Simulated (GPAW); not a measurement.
# V K-edge XANES of VInO4 (Cmcm), part 3 of 3

How does the V K edge of VInO4 (Cmcm) move when the bonds are compressed or stretched?

GPAW 26.7.0; X-ray absorption from dipole matrix elements to empty bands, plane-wave PAW LDA+U.

So far. Step 4 (Spectrum with FCH, V atom 3): The hole costs E(hole) − E(ground) = 5444.72 eV, and the lowest empty level of the hole cell on the spectrum's mesh lies at 3.54 eV, which puts the zero at 5448.25 eV. The tabulated edge of the element is 5465 eV. The functional and the charged cell's background leave an error in such absolute values: in the free atom LDA prices this hole 14.0 eV below PBE (computed apart), and PBE is itself good to a few eV.

### 7. Reference energy of the cell

Level of this step: plane-wave PAW DFT, LDA+U, self-consistent field (GPAW).

The cell changes for the next run, so it gets a reference energy of its own.

The cell differs from the one that the last finished run ended in (a 4.993 → 5.048 Å, b 4.993 → 5.048 Å, c 6.388 → 6.457 Å).

scf.py reads:

```python
import numpy as np
from ase import Atoms
from ase.parallel import parprint, paropen
from gpaw import GPAW, PW, FermiDirac, Mixer, MixerDif, setup_paths
from gpaw.test import gen
setup_paths.insert(0, '.')
gen('V', name='nch1s', xcname='LDA', corehole=(1, 0, 0), write_xml=True)
from gpaw.mpi import world
world.barrier()

atoms = Atoms('In2V2O8',
    cell=[[2.82365696, -4.18381227, 0],
     [2.82365696, 4.18381227, 0],
     [0, 0, 6.45743163]],
    scaled_positions=[[0, 0, 0.5],
     [0, 0, 0],
     [0.36258, 0.63742, 0.75],
     [0.63742, 0.36258, 0.25],
     [0.262, 0.2194, 0.25],
     [0.738, 0.7806, 0.75],
     [0.2194, 0.262, 0.75],
     [0.7806, 0.738, 0.25],
     [0.7497, 0.2503, 0.4566],
     [0.2503, 0.7497, 0.9566],
     [0.2503, 0.7497, 0.5434],
     [0.7497, 0.2503, 0.0434]],
    magmoms=[0.0, 0.0, 2.0, -2.0, 0.0, 0.0, 0.0, 0.0, 0.0, 0.0, 0.0, 0.0],
    pbc=True)
atoms.calc = calc = GPAW(legacy_gpaw=True, mode=PW(500, force_complex_dtype=True), xc='LDA', setups={'V': ':d,4', 2: 'nch1s:d,4'},
    kpts={'size': (3, 3, 3), 'gamma': True}, occupations=FermiDirac(0.02),
    charge=0, mixer=MixerDif(0.05, 8, 50), maxiter=150,
    convergence={'density': 0.0001, 'eigenstates': 1e-6}, txt='scf.txt')
energy = atoms.get_potential_energy() + calc.get_reference_energy()
ef = calc.get_fermi_level()
out = dict(energy=energy, fermi=ef, forces=atoms.get_forces().tolist(), magmoms=atoms.get_magnetic_moments().tolist())
parprint(f'all-electron energy {energy:.4f} eV, Fermi level {ef:.4f} eV')
ev = np.array([[calc.get_eigenvalues(k, s) for k in range(len(calc.get_ibz_k_points()))] for s in range(calc.get_number_of_spins())])
out['homo'], out['lumo'], out['counts'] = ev[ev < ef].max(), ev[ev > ef].min(), sorted(set((ev < ef).sum((0, 2)).tolist()))
out['filled'] = (ev[:, 0] < ef).sum(1).tolist()
import json
with paropen('out.json', 'w') as f:
    json.dump(out, f)
```

Run with:

```console
> OMP_NUM_THREADS=1 mpirun -n 4 gpaw python scf.py
```

Numbers of over 12 decimals in the logs are rounded to 6 here.

The log of the run:

```text
Input parameters:
  convergence: {density: 0.0001,
                eigenstates: 1e-06}
  kpts: {gamma: True,
         size: (3, 3, 3)}
  maxiter: 150
  mixer: {backend: pulay,
          beta: 0.05,
          method: difference,
          nmaxold: 8,
          weight: 50}
  mode: {ecut: 500.0,
         force_complex_dtype: True,
         name: pw}
  occupations: {fixmagmom: False,
                name: fermi-dirac,
[...]
4s(2) :    -0.178072     1.003464
3p(6) :    -1.615533     0.171625
4p(0) :    -0.056085     0.989693
3d(3) :    -0.197746     0.439587
*d    :     0.802254
--------------------------------

Diagonalizing with gridspacing h=0.050

state   all-electron     PAW
-------------------------------
3s:      -2.565793    -2.566150
3p:      -1.615533    -1.616425
3d:      -0.197746    -0.198316
*f:                    0.067119
-------------------------------
all-electron energy -387513.3390 eV, Fermi level 3.3473 eV
[key lines of the parts left out:]
Converged after 23 iterations.
Dipole moment: (-0.000000, -0.000000, 0.000000) |e|*Ang
Free energy:    -86.289922
Fermi level: 3.34729
```

Wall time 66 s (4 MPI ranks of Arm Neoverse V1, shared host); peak memory 0.3 GiB; 4.4 min of CPU time.

Reference energy: -387513.339 eV with the cores included.

### 8. Spectrum with FCH, V atom 3

Shorter bonds are expected to push antibonding states and scattering resonances up, and longer ones down; the cell is scaled to test that.

Changed against the first core-hole run: volume scale from 1 to 0.94.

xas.py reads:

```python
import numpy as np
from ase import Atoms
from ase.parallel import parprint, paropen
from gpaw import GPAW, PW, FermiDirac, Mixer, MixerDif, setup_paths
from gpaw.test import gen
setup_paths.insert(0, '.')
gen('V', name='fch1s', xcname='LDA', corehole=(1, 0, 1), write_xml=True)
from gpaw.mpi import world
world.barrier()

atoms = Atoms('In2V2O8',
    cell=[[2.82365696, -4.18381227, 0],
     [2.82365696, 4.18381227, 0],
     [0, 0, 6.45743163]],
    scaled_positions=[[0, 0, 0.5],
     [0, 0, 0],
     [0.36258, 0.63742, 0.75],
     [0.63742, 0.36258, 0.25],
     [0.262, 0.2194, 0.25],
     [0.738, 0.7806, 0.75],
     [0.2194, 0.262, 0.75],
     [0.7806, 0.738, 0.25],
     [0.7497, 0.2503, 0.4566],
     [0.2503, 0.7497, 0.9566],
     [0.2503, 0.7497, 0.5434],
     [0.7497, 0.2503, 0.0434]],
    magmoms=[0.0, 0.0, 2.0, -2.0, 0.0, 0.0, 0.0, 0.0, 0.0, 0.0, 0.0, 0.0],
    pbc=True)
atoms.calc = calc = GPAW(legacy_gpaw=True, mode=PW(500, force_complex_dtype=True), xc='LDA', setups={'V': ':d,4', 2: 'fch1s:d,4'},
    kpts={'size': (3, 3, 3), 'gamma': True}, occupations=FermiDirac(0.02),
    charge=0, mixer=MixerDif(0.05, 8, 50), maxiter=150,
    convergence={'density': 0.0001, 'eigenstates': 1e-6}, txt='scf.txt')
energy = atoms.get_potential_energy() + calc.get_reference_energy()
ef = calc.get_fermi_level()
out = dict(energy=energy, fermi=ef, forces=atoms.get_forces().tolist(), magmoms=atoms.get_magnetic_moments().tolist())
parprint(f'all-electron energy {energy:.4f} eV, Fermi level {ef:.4f} eV')
ev = np.array([[calc.get_eigenvalues(k, s) for k in range(len(calc.get_ibz_k_points()))] for s in range(calc.get_number_of_spins())])
out['homo'], out['lumo'], out['counts'] = ev[ev < ef].max(), ev[ev > ef].min(), sorted(set((ev < ef).sum((0, 2)).tolist()))
out['filled'] = (ev[:, 0] < ef).sum(1).tolist()

from ase.units import Ha
from gpaw.xas import dipole_matrix_elements
nb = int(calc.get_number_of_electrons() / 2) + 104
top, nb = nb, nb + 8 + nb // 12
nscf = calc.fixed_density(kpts={'size': (3, 3, 3), 'gamma': True}, nbands=nb,
    convergence={'bands': top, 'eigenstates': 5e-3}, maxiter=60, txt='nscf.txt')
cell = atoms.cell.array
ops = [cell.T @ U.T @ np.linalg.inv(cell.T) for U in nscf.wfs.kd.symmetry.op_scc]
filled = [50, 50]  # bands filled in the ground state, by spin
E = np.arange(-6, 34, 0.1)
fwhm = np.interp(E, [4, 25], [1.01, 3.5])
Y, X, zero, highest = 0, 0, 1e9, 1e9
for spin in range(nscf.get_number_of_spins()):
    wfs = nscf.wfs
    mine = wfs.bd.get_slice()  # this rank's bands
    A = dipole_matrix_elements(wfs.setups[2])
    eps = np.zeros((wfs.kd.nibzkpts, nb))
    d = np.zeros((3, A.shape[1], wfs.kd.nibzkpts, nb), complex)
    for kpt in wfs.kpt_u:
        if kpt.s == spin and 2 in kpt.P_ani:
            eps[kpt.k, mine] = kpt.eps_n * Ha
            d[:, :, kpt.k, mine] = (kpt.weight * wfs.nspins / 2) ** 0.5 * np.inner(A, kpt.P_ani[2])
    world.sum(eps)
    world.sum(d)
    T = np.einsum('amkn,bmkn->abkn', d, d.conj()).real
    T = sum(np.einsum('ai,ijkn,bj->abkn', R, T, R) for R in ops) / len(ops)
    empty = np.ones_like(eps, bool) & (np.arange(nb) >= filled[spin])
    zero, highest = min(zero, eps[empty].min()), min(highest, eps[:, top - 1].min())
    lines = [(eps, T, empty)] if spin == 0 else lines + [(eps, T, empty)]
for eps, T, empty in lines:
    f = np.einsum('aakn->akn', T).reshape(3, -1)
    x = eps.ravel() - zero
    w = np.interp(x, E, fwhm) / 2.35482
    g = np.exp(-0.5 * ((E[:, None] - x) / w) ** 2) / (w * (2 * np.pi) ** 0.5)
    Y = Y + (f * empty.ravel()) @ g.T
    X = X + (f * ~empty.ravel()) @ g.T
out.update(E=E.round(2).tolist(), xas=Y.tolist(), xes=X.tolist(), zero=zero, valid=highest - zero, nk=len(eps), nb=nb)
for i in range(0, len(E), 10):
    parprint(f'{E[i]:7.2f}', *(f'{v:10.3e}' for v in Y[:, i]))
import json
with paropen('out.json', 'w') as f:
    json.dump(out, f)
```

Run with:

```console
> OMP_NUM_THREADS=1 mpirun -n 4 gpaw python xas.py
```

The log of the run:

```text
Input parameters:
  convergence: {density: 0.0001,
                eigenstates: 1e-06}
  kpts: {gamma: True,
         size: (3, 3, 3)}
  maxiter: 150
  mixer: {backend: pulay,
          beta: 0.05,
          method: difference,
          nmaxold: 8,
          weight: 50}
  mode: {ecut: 500.0,
         force_complex_dtype: True,
         name: pw}
  occupations: {fixmagmom: False,
                name: fermi-dirac,
[...]
3s:      -3.276604    -3.276952
3p:      -2.317330    -2.318136
3d:      -0.719610    -0.720213
*f:                   -0.024991
-------------------------------
all-electron energy -382069.5383 eV, Fermi level 3.7983 eV
  -6.00  7.643e-53  1.523e-51  2.551e-52
  -5.00  1.129e-39  1.749e-38  3.682e-39
  -4.00  7.632e-29  9.144e-28  2.474e-28
  -3.00  2.392e-20  2.213e-19  7.864e-20
[...]
32.00  9.080e-07  7.761e-07  7.172e-07
  33.00  9.960e-07  8.446e-07  7.456e-07
[key lines of the parts left out:]
Converged after 20 iterations.
Dipole moment: (-0.000000, 0.541047, 0.287108) |e|*Ang
Free energy:   -125.832365
Fermi level: 3.79831
```

Wall time 2.2 min (4 MPI ranks); peak memory 0.4 GiB.

| E (eV) | first run | this run |
| --- | --- | --- |
| -2.0 | 0.00 | 0.00 |
| -1.0 | 0.00 | 0.00 |
| 0.0 | 0.11 | 0.10 |
| 1.0 | 2.18 | 2.07 |
| 2.0 | 1.82 | 2.86 |
| 3.0 | 0.18 | 0.19 |
| 4.0 | 0.11 | 0.10 |
| 5.0 | 0.30 | 0.23 |
| 6.0 | 0.17 | 0.31 |
| 7.0 | 0.11 | 0.11 |
| 8.0 | 0.32 | 0.26 |
| 9.0 | 0.46 | 0.45 |
| 10.0 | 0.51 | 0.48 |
| 11.0 | 0.70 | 0.65 |
| 12.0 | 0.71 | 0.68 |
| 13.0 | 0.93 | 0.81 |
| 14.0 | 1.24 | 1.13 |
| 15.0 | 1.24 | 1.20 |
| 16.0 | 1.35 | 1.24 |
| 17.0 | 1.71 | 1.55 |
| 18.0 | 2.09 | 1.94 |
| 19.0 | 2.42 | 2.32 |
| 20.0 | 2.51 | 2.61 |
| 21.0 | 2.27 | 2.56 |
| 22.0 | 1.92 | 2.23 |
| 23.0 | 1.66 | 1.88 |
| 24.0 | 1.50 | 1.63 |
| 25.0 | 1.43 | 1.50 |
| 26.0 | 1.45 | 1.47 |
| 27.0 | 1.51 | 1.53 |
| 28.0 | 1.51 | 1.57 |
| 29.0 | 1.48 | 1.55 |
| 30.0 | 1.49 | 1.51 |
| 31.0 | 1.57 | 1.53 |
| 32.0 | 1.68 | 1.61 |

The scaled spectrum changes by 14 % r.m.s. The highest intensity below 24 eV goes from 1.5 eV (3.49) to 1.6 eV (4.20).

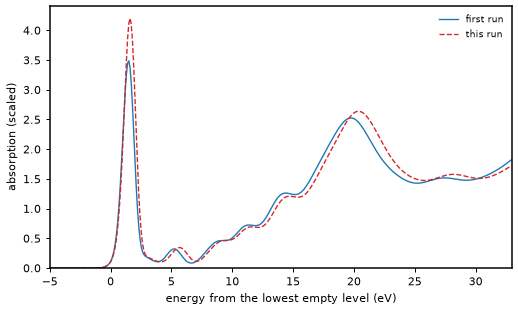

The effect of the change (volume scale from 1 to 0.94).

The photon energy of the zero moves by -0.13 eV.

### 9. Cell without a hole, the energy reference

The cell changes for the next run, so it gets a reference energy of its own.

The cell differs from the one that the last finished run ended in (a 5.048 → 5.101 Å, b 5.048 → 5.101 Å, c 6.457 → 6.525 Å).

Changes to scf.py since step 7:

```diff
@@ -11,5 +11,5 @@
 atoms = Atoms('In2V2O8',
-    cell=[[2.82365696, -4.18381227, 0],
-     [2.82365696, 4.18381227, 0],
-     [0, 0, 6.45743163]],
+    cell=[[2.85338185, -4.22785564, 0],
+     [2.85338185, 4.22785564, 0],
+     [0, 0, 6.52540959]],
     scaled_positions=[[0, 0, 0.5],
```

Run with:

```console
> OMP_NUM_THREADS=1 mpirun -n 4 gpaw python scf.py
```

The log of the run:

```text
Input parameters:
  convergence: {density: 0.0001,
                eigenstates: 1e-06}
  kpts: {gamma: True,
         size: (3, 3, 3)}
  maxiter: 150
  mixer: {backend: pulay,
          beta: 0.05,
          method: difference,
          nmaxold: 8,
          weight: 50}
  mode: {ecut: 500.0,
         force_complex_dtype: True,
         name: pw}
  occupations: {fixmagmom: False,
                name: fermi-dirac,
[...]
4s(2) :    -0.178072     1.003464
3p(6) :    -1.615533     0.171625
4p(0) :    -0.056085     0.989693
3d(3) :    -0.197746     0.439587
*d    :     0.802254
--------------------------------

Diagonalizing with gridspacing h=0.050

state   all-electron     PAW
-------------------------------
3s:      -2.565793    -2.566150
3p:      -1.615533    -1.616425
3d:      -0.197746    -0.198316
*f:                    0.067119
-------------------------------
all-electron energy -387513.4065 eV, Fermi level 3.0324 eV
[key lines of the parts left out:]
Converged after 19 iterations.
Dipole moment: (-0.000000, 0.000000, -0.000000) |e|*Ang
Free energy:    -86.357414
Fermi level: 3.03242
```

It took 57 s on 4 MPI ranks; peak memory 0.28 GiB.

Reference energy: -387513.406 eV with the cores included.

### 10. Spectrum with FCH, V atom 3

Shorter bonds are expected to push antibonding states and scattering resonances up, and longer ones down; the cell is scaled to test that.

Changed against the first core-hole run: volume scale from 1 to 0.97.

Changes to xas.py since step 8:

```diff
@@ -11,5 +11,5 @@
 atoms = Atoms('In2V2O8',
-    cell=[[2.82365696, -4.18381227, 0],
-     [2.82365696, 4.18381227, 0],
-     [0, 0, 6.45743163]],
+    cell=[[2.85338185, -4.22785564, 0],
+     [2.85338185, 4.22785564, 0],
+     [0, 0, 6.52540959]],
     scaled_positions=[[0, 0, 0.5],
@@ -42,3 +42,3 @@
 from gpaw.xas import dipole_matrix_elements
-nb = int(calc.get_number_of_electrons() / 2) + 104
+nb = int(calc.get_number_of_electrons() / 2) + 107
 top, nb = nb, nb + 8 + nb // 12
```

Run with:

```console
> OMP_NUM_THREADS=1 mpirun -n 4 gpaw python xas.py
```

The log of the run:

```text
Input parameters:
  convergence: {density: 0.0001,
                eigenstates: 1e-06}
  kpts: {gamma: True,
         size: (3, 3, 3)}
  maxiter: 150
  mixer: {backend: pulay,
          beta: 0.05,
          method: difference,
          nmaxold: 8,
          weight: 50}
  mode: {ecut: 500.0,
         force_complex_dtype: True,
         name: pw}
  occupations: {fixmagmom: False,
                name: fermi-dirac,
[...]
3s:      -3.276604    -3.276952
3p:      -2.317330    -2.318136
3d:      -0.719610    -0.720213
*f:                   -0.024991
-------------------------------
all-electron energy -382069.1315 eV, Fermi level 3.4253 eV
  -6.00  1.406e-52  1.489e-51  3.516e-52
  -5.00  1.833e-39  1.707e-38  4.768e-39
  -4.00  1.095e-28  8.894e-28  3.011e-28
  -3.00  3.041e-20  2.138e-19  8.989e-20
[...]
32.00  9.693e-07  8.178e-07  7.426e-07
  33.00  1.033e-06  8.967e-07  8.092e-07
[key lines of the parts left out:]
Converged after 22 iterations.
Dipole moment: (-0.000000, 0.545986, 0.289615) |e|*Ang
Free energy:   -125.425548
Fermi level: 3.42530
```

The job ended after 2.4 min (4 MPI ranks; peak memory 0.41 GiB; 9.5 min of CPU time).

| E (eV) | first run | this run |
| --- | --- | --- |
| -2.0 | 0.00 | 0.00 |
| -1.0 | 0.00 | 0.00 |
| 0.0 | 0.11 | 0.11 |
| 1.0 | 2.18 | 2.17 |
| 2.0 | 1.82 | 2.25 |
| 3.0 | 0.18 | 0.18 |
| 4.0 | 0.11 | 0.10 |
| 5.0 | 0.30 | 0.28 |
| 6.0 | 0.17 | 0.24 |
| 7.0 | 0.11 | 0.10 |
| 8.0 | 0.32 | 0.29 |
| 9.0 | 0.46 | 0.46 |
| 10.0 | 0.51 | 0.49 |
| 11.0 | 0.70 | 0.68 |
| 12.0 | 0.71 | 0.70 |
| 13.0 | 0.93 | 0.86 |
| 14.0 | 1.24 | 1.19 |
| 15.0 | 1.24 | 1.22 |
| 16.0 | 1.35 | 1.30 |
| 17.0 | 1.71 | 1.64 |
| 18.0 | 2.09 | 2.02 |
| 19.0 | 2.42 | 2.38 |
| 20.0 | 2.51 | 2.58 |
| 21.0 | 2.27 | 2.42 |
| 22.0 | 1.92 | 2.06 |
| 23.0 | 1.66 | 1.75 |
| 24.0 | 1.50 | 1.56 |
| 25.0 | 1.43 | 1.46 |
| 26.0 | 1.45 | 1.46 |
| 27.0 | 1.51 | 1.52 |
| 28.0 | 1.51 | 1.54 |
| 29.0 | 1.48 | 1.51 |
| 30.0 | 1.49 | 1.49 |
| 31.0 | 1.57 | 1.54 |
| 32.0 | 1.68 | 1.64 |

The scaled spectrum changes by 6 % r.m.s. The highest intensity below 24 eV goes from 1.5 eV (3.49) to 1.5 eV (3.82).

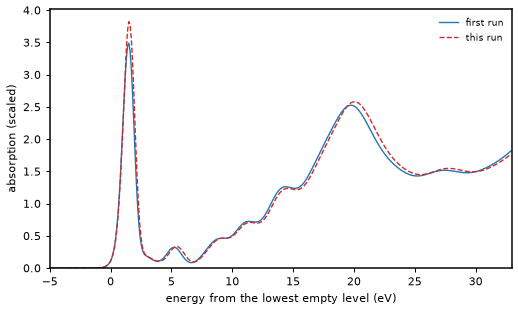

The effect of the change (volume scale from 1 to 0.97).

The photon energy of the zero moves by -0.06 eV.

### 11. The volumes side by side

| volume | nearest distance (Å) | shift of the zero (eV) | maximum 1 (eV above own zero) | maximum 2 (eV above own zero) | maximum 3 (eV above own zero) |
| --- | --- | --- | --- | --- | --- |
| 0.91 | 1.614 | -0.21 | 1.7 | 5.9 | 20.8 |
| 0.94 | 1.632 | -0.13 | 1.6 | 5.7 | 20.4 |
| 0.97 | 1.649 | -0.06 | 1.5 | 5.4 | 20.0 |
| 1 | 1.666 | +0.00 | 1.5 | 5.2 | 19.7 |

The curves, each shifted by its zero's change so that they share one photon-energy axis, counted from the zero at V × 1:

| E (eV) | V × 0.91 | V × 0.94 | V × 0.97 | V × 1 |
| --- | --- | --- | --- | --- |
| -2.0 | 0.00 | 0.00 | 0.00 | 0.00 |
| -1.0 | 0.01 | 0.00 | 0.00 | 0.00 |
| 0.0 | 0.20 | 0.16 | 0.13 | 0.11 |
| 1.0 | 3.06 | 2.70 | 2.43 | 2.18 |
| 2.0 | 2.26 | 2.13 | 1.96 | 1.82 |
| 3.0 | 0.17 | 0.17 | 0.18 | 0.18 |
| 4.0 | 0.10 | 0.10 | 0.11 | 0.11 |
| 5.0 | 0.24 | 0.27 | 0.29 | 0.30 |
| 6.0 | 0.32 | 0.28 | 0.22 | 0.17 |
| 7.0 | 0.13 | 0.11 | 0.11 | 0.11 |
| 8.0 | 0.28 | 0.29 | 0.30 | 0.32 |
| 9.0 | 0.45 | 0.46 | 0.46 | 0.46 |
| 10.0 | 0.50 | 0.49 | 0.50 | 0.51 |
| 11.0 | 0.63 | 0.67 | 0.69 | 0.70 |
| 12.0 | 0.69 | 0.68 | 0.70 | 0.71 |
| 13.0 | 0.83 | 0.85 | 0.88 | 0.93 |
| 14.0 | 1.10 | 1.16 | 1.20 | 1.24 |
| 15.0 | 1.14 | 1.20 | 1.22 | 1.24 |
| 16.0 | 1.22 | 1.27 | 1.31 | 1.35 |
| 17.0 | 1.57 | 1.60 | 1.66 | 1.71 |
| 18.0 | 1.95 | 1.99 | 2.04 | 2.09 |
| 19.0 | 2.30 | 2.37 | 2.40 | 2.42 |
| 20.0 | 2.61 | 2.62 | 2.58 | 2.51 |
| 21.0 | 2.64 | 2.53 | 2.40 | 2.27 |
| 22.0 | 2.33 | 2.18 | 2.04 | 1.92 |
| 23.0 | 1.95 | 1.84 | 1.74 | 1.66 |
| 24.0 | 1.69 | 1.61 | 1.55 | 1.50 |
| 25.0 | 1.57 | 1.49 | 1.46 | 1.43 |
| 26.0 | 1.52 | 1.48 | 1.46 | 1.45 |
| 27.0 | 1.52 | 1.54 | 1.52 | 1.51 |
| 28.0 | 1.54 | 1.58 | 1.54 | 1.51 |
| 29.0 | 1.55 | 1.55 | 1.51 | 1.48 |
| 30.0 | 1.54 | 1.51 | 1.49 | 1.49 |
| 31.0 | 1.55 | 1.53 | 1.55 | 1.57 |
| 32.0 | 1.63 | 1.62 | 1.65 | 1.68 |

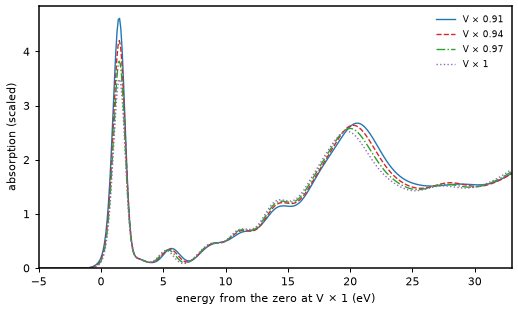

The edge at each volume, on one photon-energy scale.

### 12. Results

```yaml
absorber_and_edge: V K, atom 3 of the ground-state input (counted from 1)
surroundings: 2 O at 1.67 Å and 2 O at 1.79 Å (distorted tetrahedral, site symmetry m2m)
highest_intensity_below_24_ev: 1.5 eV above the zero, height 3.49
photon_energy_of_the_zero_spin_polarised_hole_raw: 5448.3 eV (LDA puts this hole about 14 eV below PBE, itself good to a few eV)
```

**Reading.** From V × 0.91 to V × 1 the nearest distance grows by 0.052 Å and the zero moves by +0.21 eV. Above their own zero, the maxima move from 1.7 to 1.5 eV, from 5.9 to 5.2 eV and from 20.8 to 19.7 eV. The one highest in energy moves most, in the direction that the rule ΔE·R² ≈ constant for scattering resonances gives. The meshes differ between volumes, which adds to the changes. The V K edge of atom 3, with 2 O at 1.67 Å and 2 O at 1.79 Å (distorted tetrahedral, site symmetry m2m), has its highest intensity of the first 24 eV at 1.5 eV above the zero, near 5450 eV in photon energy (LDA puts this hole about 14 eV below PBE, itself good to a few eV), 3.5 times the mean level of the first 20 eV (Gaussian full width 1.01 eV up to 4 eV, rising linearly to 3.5 eV at 25 eV). At the V K edge of atom 3 polarisation matters most near 1.6 eV, where the curves differ by 4.6 on this scale. The hole lies in one spin channel, while the script sums the empty states of both and takes the lower zero; where the two channels are split, this blurs and shifts the curve. Quadrupole 1s→3d transitions, which feed the pre-edge, are not in the dipole spectrum. The starting moments shrank to 0.00 μB or less, so this is hardly a magnetic state. The holes are only 5.2 Å apart, so the shape is probably not converged with cell size; no larger cell was run here. The mesh is coarse (0.44 Å⁻¹ between points), so small maxima may be mesh ripples. Lifetime broadening is put in by hand, and intensities beyond about 20 eV depend on it and on the partial waves. The structure is a published determination, not relaxed.

[Banner, clock and machine lines of the logs are left out without a mark of their own.]

[Logs are printed without paths, hosts, clocks, repeated set-up lines and the standing remarks that a program may print on its own settings, such as how far it seeks lower states.]

[Hosts, paths, dates, database ids (printed as entryN), source tags and the programs' standing remarks are cut or masked in the printed files.]

[Lists of maxima count a maximum above −3 eV only where it reaches 4 % of the highest in the window and stands out from its surroundings by 2 % of it (1.5 % where it reaches 55 %); shoulders and weaker maxima are passed over, and of the rest the first, up to two pre-edge ones and the few strongest are named.]
